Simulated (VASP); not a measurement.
# The band structure of Ta₂Si, by element

Ta₂Si, tetragonal, space group I4/mcm (No. 140), with a = 6.257 Å and c = 5.114 Å. A PBEsol calculation by VASP (8 × 8 × 8 k-points). The size of the dots shows how much of each state lies on each element, as shares of the weight projected on atoms.

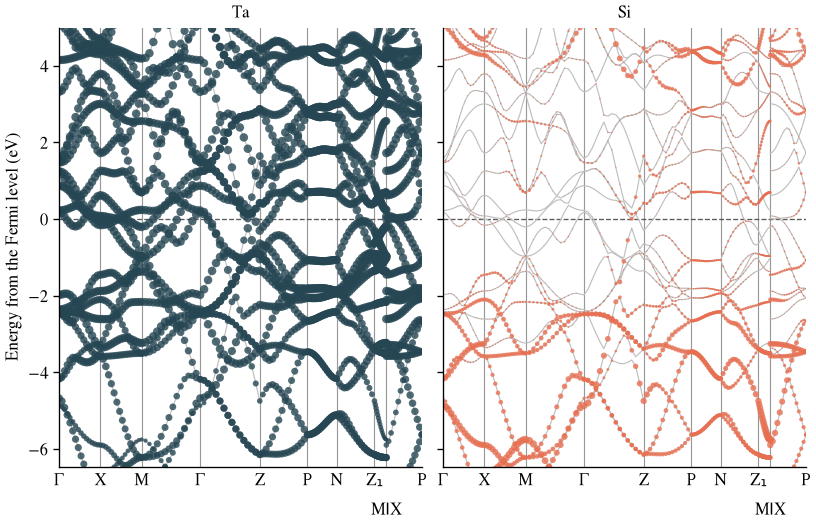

Within 0.3 eV of the Fermi level the states on these lines have 98 % of their weight on Ta and 2 % on Si. The run leaves out spin–orbit coupling, which for Ta splits and shifts bands noticeably. Whether Ta₂Si takes this structure at room conditions isn't tested here.

Measured cost: 88 s on 4 MPI ranks of Intel Xeon 6975P-C (Granite Rapids), shared host (VASP, SCF and bands, PBEsol, Ta2Si, 6 atoms, k-mesh 8×8×8, cutoff 400 eV).
